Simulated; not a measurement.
# Electronic density of states of TlI monolayer

TlI monolayer; a = 5.240 Å and b = 4.570 Å in the plane. Calculated with the LDA functional (a plane-wave cutoff of 420 eV and 6 × 6 × 1 k-points). The curves are smoothed (Gaussian, σ = 0.16 eV). Zero is the top of the valence band.

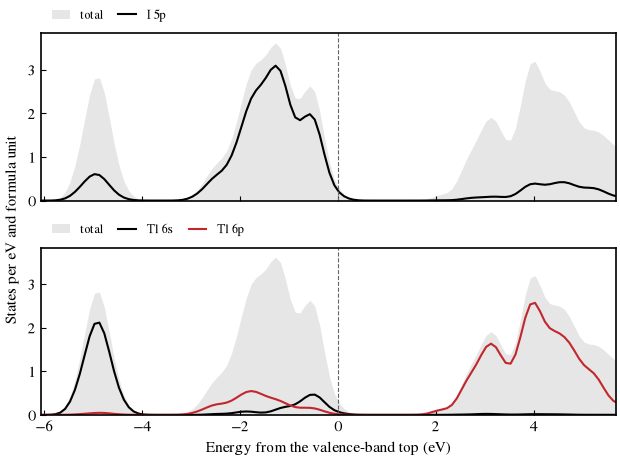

The uppermost 1 eV of the filled states is mostly I 5p (76 %) with Tl 6s (16 %). Above the gap of 2.1 eV, the first 1.5 eV of empty states are mainly Tl 6p (85 %). The highest peak of filled states in the plot, at about −1.3 eV, is mostly I 5p (85 %) with Tl 6p (10 %). Two groups of filled states stand apart in the plot, 1.3 eV from each other: 6 electrons per formula unit between −3.0 and 0.0 eV (I 5p leads) and 2 electrons per formula unit between −5.5 and −4.3 eV (Tl 6s leads).

LDA as a rule gives too small a gap. Spin–orbit coupling is left out. It splits the 6p states of Tl by over 1 eV, which narrows such gaps, often by several tenths of an eV.

Measured cost: 11 s on 4 threads of Intel Xeon Platinum 8488C (Sapphire Rapids), shared host (SCF, states at listed k-points, fields at the nuclei and DOS, LDA, TlI, 4 atoms, k-mesh 6×6×1, cutoff 420 eV).
